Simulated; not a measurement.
# Geometry relaxation of Ga3O5 (part 1 of 5)

Ga3O5 (defect cell, 40 atoms in the cell), computed with DFT PBE, scalar-relativistic, plane waves, PAW, spin-polarised.

The structure derives from a Materials Project entry. It belongs to a series of runs on one base structure; here: O on a Ga site (c), charge +0, atoms relaxed at the host's cell.

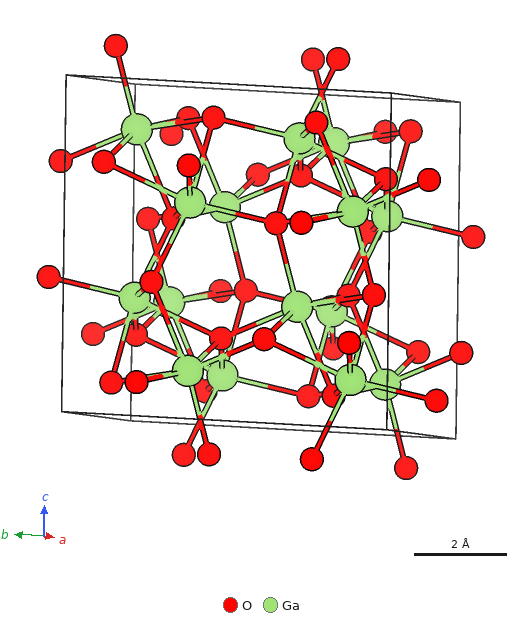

The starting structure (ball-and-stick view of the cell of the calculation, seen at an oblique angle; bonded neighbours outside the cell are drawn too). An atom can appear more than once, as a periodic image.

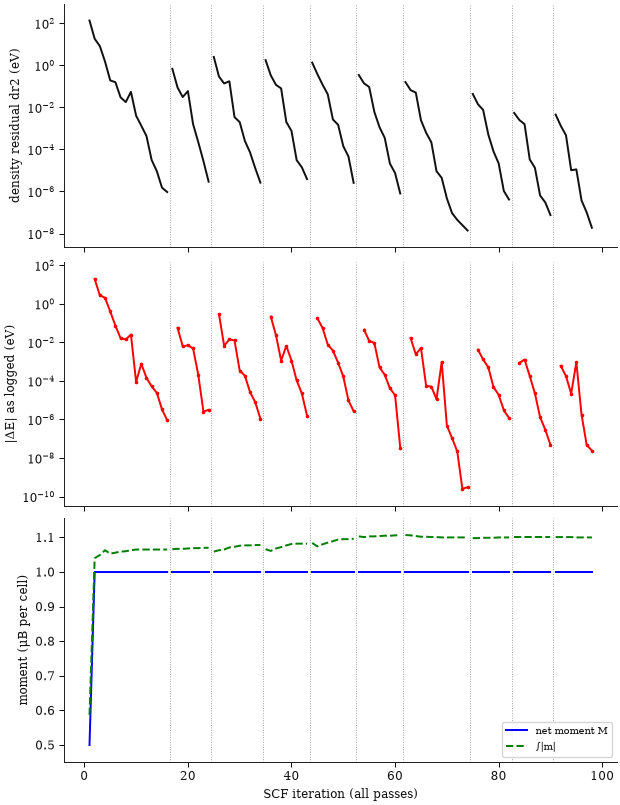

Convergence of the self-consistent field: density residual dr2, size of the energy change and magnetic moment against the SCF iteration. The dotted lines part the SCF passes of the relaxation: geometry steps, rejected trials and re-solves on a re-selected basis. The 10 passes take 8 to 16 iterations each, 98 in all. The net moment goes from 0.5 to 1.0 μB per cell.

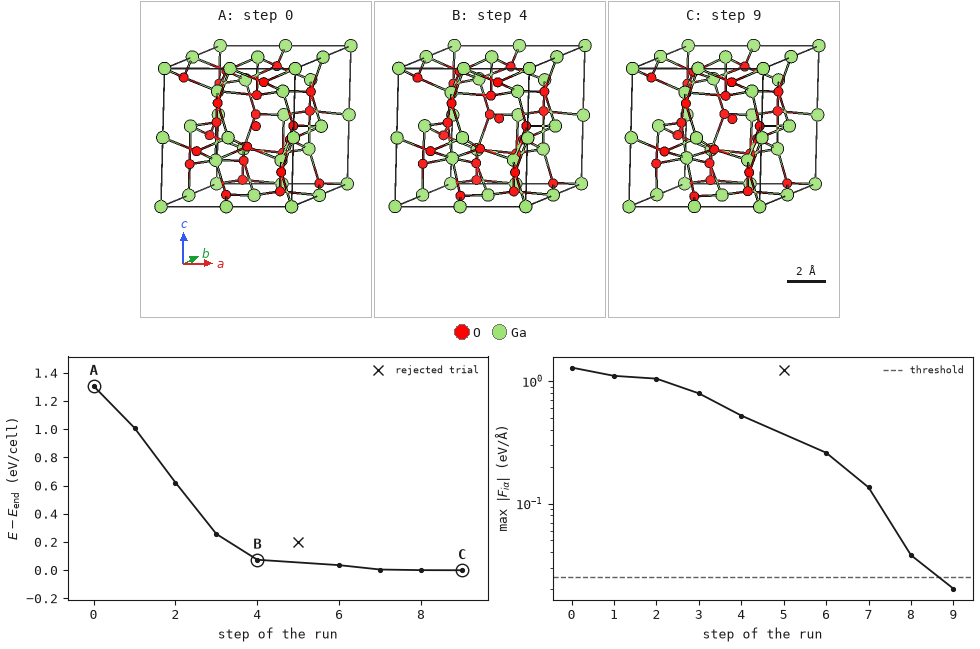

Frames of the relaxation (ball-and-stick view of the cell of the calculation (origin shifted), seen slightly off an axis) above the curves, on which the letters mark them (the first geometry is step 0 here and step 1 in the log).

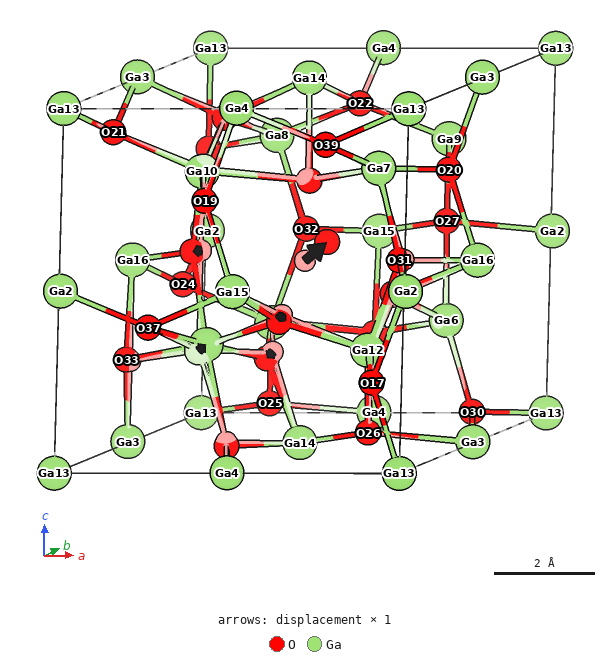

Start (faint) and end (solid) with the displacements as black arrows, at true length (ball-and-stick view of the cell of the calculation (origin shifted), seen slightly off an axis). Over 9 geometry steps the energy falls by 1.307 eV per cell of the calculation. Largest force component: 1.3 eV/Å at the start, 0.02 eV/Å at the end. The line search rejected the trial step at point 5 (counted from 0) and went back. O1 moves most: 0.60 Å. Largest moves by element: O 0.60 Å, Ga 0.20 Å. The lattice vectors keep their values. Among the contacts that change: Ga5–O29 1.952 → 2.118 Å, Ga5–O18 2.105 → 1.950 Å, Ga14–O18 1.952 → 1.862 Å, Ga10–O28 1.952 → 1.878 Å. Among the angles that change: O18–Ga5–O23 78.2° → 92.2°, O18–Ga5–O37 161.5° → 174.9°, Ga5–O18–Ga14 94.6° → 101.1°. (Atoms are counted from 1 in the order of the input.)

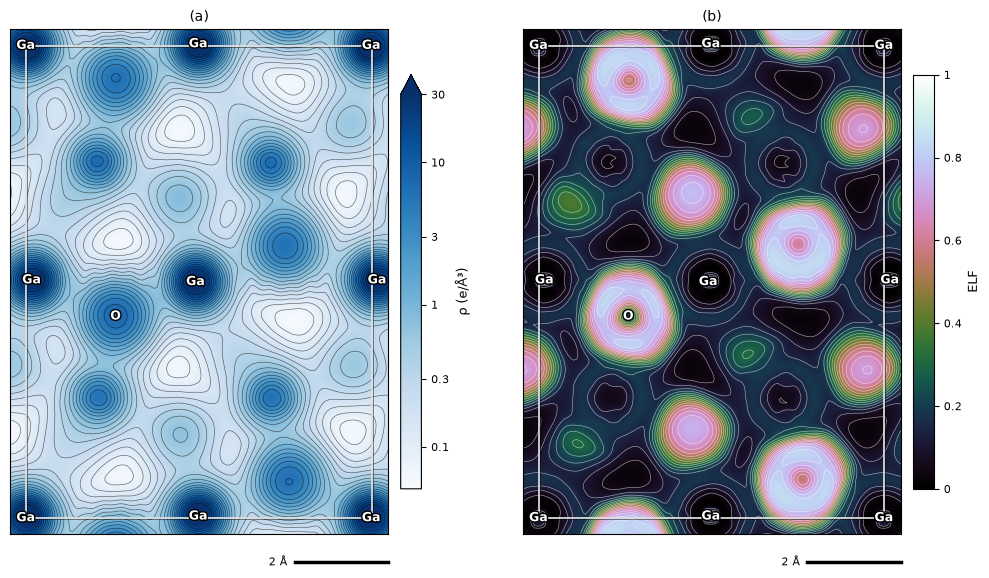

(a) valence pseudo-density; (b) ELF on the (011) plane of the calculation cell. Ga–O (1.88 Å): the density is about 0.76 e/Å³ at the midpoint; the ELF is about 0.40 at the midpoint. Ga–O (1.95 Å): the density is about 0.66 e/Å³ at the midpoint; the ELF is about 0.35 at the midpoint. Away from the nuclei the density in this plane falls to 0.05 e/Å³ at its lowest. In a PAW calculation such maps are meaningful between the atoms, not at the nuclei.

The input and output of the run follow.

**Input**
```yaml
crystal:
  lattice:
    - [-5.0576143766, -2.9200150218, 4.5408731704]
    - [5.0576143766, -2.9200150218, 4.5408731704]
    - [0.0, 5.8400300436, 4.5408731704]
  atoms:
    - { symbol: O, position: [0.8558438243, 0.8558438243, 0.8558438243], spin: 0.143 }
    - { symbol: Ga, position: [0.3558438243, 0.3558438243, 0.8558438243] }
    - { symbol: Ga, position: [0.3558438243, 0.8558438243, 0.3558438243] }
    - { symbol: Ga, position: [0.8558438243, 0.3558438243, 0.3558438243] }
    - { symbol: Ga, position: [0.6441561757, 0.6441561757, 0.6441561757] }
    - { symbol: Ga, position: [0.1441561757, 0.1441561757, 0.6441561757] }
    - { symbol: Ga, position: [0.1441561757, 0.6441561757, 0.1441561757] }
    - { symbol: Ga, position: [0.6441561757, 0.1441561757, 0.1441561757] }
    - { symbol: Ga, position: [0.1441561757, 0.1441561757, 0.1441561757] }
    - { symbol: Ga, position: [0.6441561757, 0.6441561757, 0.1441561757] }
    - { symbol: Ga, position: [0.6441561757, 0.1441561757, 0.6441561757] }
    - { symbol: Ga, position: [0.1441561757, 0.6441561757, 0.6441561757] }
    - { symbol: Ga, position: [0.3558438243, 0.3558438243, 0.3558438243] }
    - { symbol: Ga, position: [0.8558438243, 0.8558438243, 0.3558438243] }
    - { symbol: Ga, position: [0.8558438243, 0.3558438243, 0.8558438243] }
    - { symbol: Ga, position: [0.3558438243, 0.8558438243, 0.8558438243] }
    - { symbol: O, position: [0.25, 0.4015635506, 0.5984364494] }
    - { symbol: O, position: [0.75, 0.9015635506, 0.5984364494], spin: 0.143 }
    - { symbol: O, position: [0.75, 0.4015635506, 0.0984364493] }
    - { symbol: O, position: [0.25, 0.9015635506, 0.0984364494] }
    - { symbol: O, position: [0.4015635506, 0.5984364493, 0.25] }
    - { symbol: O, position: [0.9015635506, 0.0984364493, 0.25] }
    - { symbol: O, position: [0.9015635506, 0.5984364493, 0.75], spin: 0.143 }
    - { symbol: O, position: [0.4015635506, 0.0984364493, 0.75] }
    - { symbol: O, position: [0.5984364494, 0.25, 0.4015635506] }
    - { symbol: O, position: [0.0984364494, 0.75, 0.4015635506] }
    - { symbol: O, position: [0.0984364494, 0.25, 0.9015635506] }
    - { symbol: O, position: [0.5984364494, 0.75, 0.9015635506], spin: 0.143 }
    - { symbol: O, position: [0.75, 0.5984364494, 0.4015635506] }
    - { symbol: O, position: [0.25, 0.0984364493, 0.4015635506] }
    - { symbol: O, position: [0.25, 0.5984364494, 0.9015635506] }
    - { symbol: O, position: [0.75, 0.0984364493, 0.9015635506], spin: 0.143 }
    - { symbol: O, position: [0.4015635506, 0.75, 0.5984364493] }
    - { symbol: O, position: [0.9015635506, 0.25, 0.5984364493] }
    - { symbol: O, position: [0.9015635506, 0.75, 0.0984364493], spin: 0.143 }
    - { symbol: O, position: [0.4015635506, 0.25, 0.0984364493] }
    - { symbol: O, position: [0.5984364494, 0.4015635506, 0.75] }
    - { symbol: O, position: [0.0984364493, 0.9015635506, 0.75], spin: 0.143 }
    - { symbol: O, position: [0.0984364493, 0.4015635506, 0.25] }
    - { symbol: O, position: [0.5984364494, 0.9015635506, 0.25] }
  host:
    lattice:
      - [2.5288071883, 1.4600075109, 4.5408731704]
      - [-2.5288071883, 1.4600075109, 4.5408731704]
      - [0.0, -2.9200150218, 4.5408731704]
    atoms:
      - { symbol: Ga, position: [0.8558438243, 0.8558438243, 0.8558438243] }
      - { symbol: Ga, position: [0.6441561757, 0.6441561757, 0.6441561757] }
      - { symbol: Ga, position: [0.1441561757, 0.1441561757, 0.1441561757] }
      - { symbol: Ga, position: [0.3558438243, 0.3558438243, 0.3558438243] }
      - { symbol: O, position: [0.75, 0.4468728987, 0.0531271013] }
      - { symbol: O, position: [0.4468728987, 0.0531271013, 0.75] }
      - { symbol: O, position: [0.0531271013, 0.75, 0.4468728987] }
      - { symbol: O, position: [0.25, 0.5531271013, 0.9468728987] }
      - { symbol: O, position: [0.9468728987, 0.25, 0.5531271013] }
      - { symbol: O, position: [0.5531271013, 0.9468728987, 0.25] }
basis:
  ecutwfc: 420
  xc_grid: 2
kpoints:
  mp_grid: { grid: [2, 2, 2], shift: [0.5, 0.5, 0.5] }
hamiltonian:
  xc: pbe
scf:
  occupations: { method: gaussian, width: 0.01 }
output:
  forces: true
  stress: false
  eigenvalues: true
  populations: true
  charged_corrections:
    defect_position: [0.85584382, 0.85584382, 0.85584382]
    epsilon: [[14.0148, 0.0, 0.0], [0.0, 14.0148, 0.0], [0.0, 0.0, 21.0877]]
  write_density: true
  write_potential: true
  elf: true
  volumetric_format: npy
magnetization:
  spin_polarized: true
relax:
  adjacent_minimum: "off"
  f_tol: 0.025
  max_steps: 45
```

Launch command:
```bash
dft run input.yaml --threads 4 --pin off --max-ram 10240MiB --backend cpu --events-out ev --progress --plain --runs-dir out
```

**The program's output**
```
Engine: dft, x86_64-unknown-linux-gnu
Pseudopotentials: kind: paw
Pseudopotential: O, paw, valence charge 6, recommended cutoff 420 eV (normal), O.paw
Pseudopotential: Ga, paw, valence charge 13, recommended cutoff 420 eV (normal), Ga.paw
Functional definition: PBE
  parameter kappa = 0.804
  parameter beta = 0.06672455060314922
  exchange = pbe_x(kappa = kappa, mu = beta*pi^2/3)
  correlation = pbe_c(beta = beta)
Crystal: 40 atoms, lattice volume = 402.366 Å³
Basis set: ecut = 420 eV, 7815 PW (Γ), exchange–correlation on 100×100×100 points (8 copies of the dense FFT grid, shifted against one another)
Bands: 214, of which v1, the nominal top of the filled ones, is band 173 counted from 1 (172 counted from 0)
Symmetry: 3 space group operations
Space group: R3 (ITA 146), of the structure as read, at distance tolerance 7.4e-5 Å
Magnetic group: BNS 146.10 (UNI 1240), of the structure as read, at distance tolerance 7.4e-5 Å
k-points: 2 of 8 (time reversal used)
Non-local potential: O, projectors of the file, l = 0: 2, l = 1: 2, l = 2: 1
Non-local potential: Ga, projectors of the file, l = 0: 2, l = 1: 2, l = 2: 3, l = 3: 1
PAW form: soft (Blöchl's): semilocal exchange-correlation on the pseudo side does not see the compensation charge
PAW one-centre angular grid: O, 110 points (default); XC on 64 Gauss nodes
PAW one-centre angular grid: Ga, 590 points (default); XC on 64 Gauss nodes
Initial density: superposition of atomic densities (chi_scale 0.1, normalization cell, long waves kept (reshape's long-wave potential 0.68 eV rms))
Starting moments: Σ|m| = 1.001 μB on 7 of 40 sites
Initial wavefunctions: pseudopotential atomic-orbital guess
Functional: x = pbe(κ = 0.804, μ = 0.2195149727645171), c = pbe(β = 0.06672455060314922)
SCF iter   1: F=—  HF=-70955.311299 eV  |F-HF|=—  |Δ(HF+E_count)|=         —  Δρ=8.14e-2 (↑8.14e-2 ↓7.85e-2)  dr2=1.35e2  dr2_m=7.81e-2  M=0.500 μB ∫|m|=0.587 μB  β_m=0.30  ethr=3.10e-3  ⟨swp⟩=6.0  Hψ=3083  notcnv=0  defer=2
preconditioner: auto → Resta (q_TF=auto, 2.659 Å⁻¹)  ε∞=4.4  [insulator: Δε(μ)=0.034 eV  Ē_g=18.709 eV  σ=0.010 eV  W_gap=0.67  n_scr=134 (ndim 8)  ℏωp=34.4 eV  f_vac=0.001  D(μ)=38.57/eV (n_scr^D=492)  ε∞_Penn≈4.4]
spin=Collinear: Resta preconditioning applied to the charge; magnetization (m = ρ↑ − ρ↓) channel mixes plain (no charge-response kernel on spin).
SCF iter   2: F=—  HF=-70935.803933 eV  |F-HF|=—  |Δ(HF+E_count)|=    1.95e1  Δρ=4.73e-2 (↑4.73e-2 ↓4.38e-2)  dr2=1.83e1  dr2_m=1.80e-1  M=1.000 μB ∫|m|=1.040 μB  β_m=0.30  ethr=3.10e-3  ⟨swp⟩=4.0  Hψ=1837  notcnv=0  defer=140
SCF iter   3: F=—  HF=-70933.070336 eV  |F-HF|=—  |Δ(HF+E_count)|=    2.73e0  Δρ=2.93e-2 (↑2.89e-2 ↓2.93e-2)  dr2=8.20e0  dr2_m=3.30e-1  M=1.000 μB ∫|m|=1.049 μB  β_m=0.30  ethr=3.10e-3  ⟨swp⟩=3.0  Hψ=1620  notcnv=0  defer=137
SCF iter   4: F=—  HF=-70931.010535 eV  |F-HF|=—  |Δ(HF+E_count)|=    2.06e0  Δρ=1.52e-2 (↑1.52e-2 ↓1.16e-2)  dr2=1.50e0  dr2_m=9.87e-2  M=1.000 μB ∫|m|=1.063 μB  β_m=0.30  ethr=2.38e-3  ⟨swp⟩=2.2  Hψ=1114  notcnv=0  defer=143
SCF iter   5: F=—  HF=-70930.609144 eV  |F-HF|=—  |Δ(HF+E_count)|=   4.01e-1  Δρ=7.50e-3 (↑5.05e-3 ↓7.50e-3)  dr2=1.92e-1  dr2_m=9.45e-2  M=1.000 μB ∫|m|=1.053 μB  β_m=0.30  ethr=4.34e-4  ⟨swp⟩=3.0  Hψ=1640  notcnv=0  defer=143
SCF iter   6: F=—  HF=-70930.683260 eV  |F-HF|=—  |Δ(HF+E_count)|=   7.41e-2  Δρ=5.36e-3 (↑5.36e-3 ↓4.11e-3)  dr2=1.57e-1  dr2_m=4.50e-2  M=1.000 μB ∫|m|=1.056 μB  β_m=0.30  ethr=5.58e-5  ⟨swp⟩=3.0  Hψ=1394  notcnv=0  defer=143
SCF iter   7: F=—  HF=-70930.699556 eV  |F-HF|=—  |Δ(HF+E_count)|=   1.63e-2  Δρ=3.50e-3 (↑3.47e-3 ↓3.50e-3)  dr2=3.00e-2  dr2_m=3.38e-2  M=1.000 μB ∫|m|=1.059 μB  β_m=0.30  ethr=4.55e-5  ⟨swp⟩=2.5  Hψ=871  notcnv=0  defer=143
Mixer restart at iter 7: flushing history
spin-set hold released at iteration 7 (site moments contracting): the magnetisation degrees of freedom join the quasi-Newton model from the next iteration; the mixer history was flushed
SCF iter   8: F=—  HF=-70930.713635 eV  |F-HF|=—  |Δ(HF+E_count)|=   1.41e-2  Δρ=3.20e-3 (↑2.45e-3 ↓3.20e-3)  dr2=1.78e-2  dr2_m=2.34e-2  M=1.000 μB ∫|m|=1.060 μB  β_m=0.65  ethr=8.68e-6  ⟨swp⟩=2.5  Hψ=1131  notcnv=0  defer=143
SCF iter   9: F=—  HF=-70930.738930 eV  |F-HF|=—  |Δ(HF+E_count)|=   2.53e-2  Δρ=2.50e-3 (↑2.50e-3 ↓1.48e-3)  dr2=5.46e-2  dr2_m=3.39e-3  M=1.000 μB ∫|m|=1.063 μB  β_m=0.64  ethr=5.16e-6  ⟨swp⟩=3.0  Hψ=1436  notcnv=0  defer=143
SCF iter  10: F=—  HF=-70930.739019 eV  |F-HF|=—  |Δ(HF+E_count)|=   8.90e-5  Δρ=7.42e-4 (↑2.85e-4 ↓7.42e-4)  dr2=4.00e-3  dr2_m=4.83e-4  M=1.000 μB ∫|m|=1.065 μB  β_m=0.61  ethr=5.16e-6  ⟨swp⟩=2.5  Hψ=1497  notcnv=0  defer=143
SCF iter  11: F=—  HF=-70930.738241 eV  |F-HF|=—  |Δ(HF+E_count)|=   7.78e-4  Δρ=4.57e-4 (↑4.57e-4 ↓2.73e-4)  dr2=1.34e-3  dr2_m=1.93e-4  M=1.000 μB ∫|m|=1.065 μB  β_m=0.65  ethr=1.16e-6  ⟨swp⟩=2.0  Hψ=1403  notcnv=0  defer=143
SCF iter  12: F=—  HF=-70930.738385 eV  |F-HF|=—  |Δ(HF+E_count)|=   1.44e-4  Δρ=2.93e-4 (↑1.56e-4 ↓2.93e-4)  dr2=4.32e-4  dr2_m=1.07e-4  M=1.000 μB ∫|m|=1.065 μB  β_m=0.66  ethr=3.88e-7  ⟨swp⟩=2.0  Hψ=1298  notcnv=0  defer=143
SCF iter  13: F=—  HF=-70930.738437 eV  |F-HF|=—  |Δ(HF+E_count)|=   5.19e-5  Δρ=1.02e-4 (↑9.13e-5 ↓1.02e-4)  dr2=3.13e-5  dr2_m=2.68e-5  M=1.000 μB ∫|m|=1.065 μB  β_m=0.77  ethr=1.25e-7  ⟨swp⟩=2.0  Hψ=1406  notcnv=0  defer=143
SCF iter  14: F=—  HF=-70930.738461 eV  |F-HF|=—  |Δ(HF+E_count)|=   2.39e-5  Δρ=4.95e-5 (↑4.32e-5 ↓4.95e-5)  dr2=9.22e-6  dr2_m=5.48e-6  M=1.000 μB ∫|m|=1.065 μB  β_m=0.78  ethr=4.53e-9  ⟨swp⟩=18.0  Hψ=8724  notcnv=0
SCF iter  15: F=—  HF=-70930.738464 eV  |F-HF|=—  |Δ(HF+E_count)|=   3.31e-6  Δρ=1.91e-5 (↑1.81e-5 ↓1.91e-5)  dr2=1.52e-6  dr2_m=8.48e-7  M=1.000 μB ∫|m|=1.065 μB  β_m=0.81  ethr=2.67e-9  ⟨swp⟩=11.0  Hψ=6991  notcnv=0
SCF iter  16: F=-70930.738464 eV  HF=-70930.738465 eV  |F-HF|=5.11e-7  |Δ(HF+E_count)|=   9.04e-7  Δρ=1.00e-5 (↑1.00e-5 ↓9.65e-6)  dr2=9.39e-7  dr2_m=1.08e-7  M=1.000 μB ∫|m|=1.065 μB  ethr=4.40e-10  ⟨swp⟩=9.5  Hψ=5874  notcnv=0
SCF 1 converged in 16 iterations: F = -70930.738464 eV  dr2 = 9.39e-7
  greatest PAW one-centre occupation: 0.998 electrons in one spin orbital (limit 2), on the Ga atom at site 5 (counted from 0), in its partial waves of l = 2
relax step   1: F+E_penalty+E_count = -70930.73846449 eV  Δ(F+E_penalty+E_count) = +0.000e0 eV  max|allowed force component| = 1.290e0 eV/Å  Δτ_max = 0.0000 Å  (16 SCF iters, dr2 threshold 1.56e-5 eV, accepted)
Initial density: handed on by an earlier stage of this run
Starting moments: Σ|m| = 1.001 μB on 7 of 40 sites; this step starts from the density that it was given
Initial wavefunctions: those handed on with the density
iter 1 solved again at ethr=1.97e-4 eV; its pass at ethr=3.10e-3 eV (dr2=6.79e-1 eV) is discarded
```

Time and hardware: the PBE relaxation behind this (40 atoms in its input) took 5.3 min of wall time on 4 threads of virtual AMD Turin (Zen 5), with a peak memory of 1.8 GiB. The machine was shared, and the program was a development build.
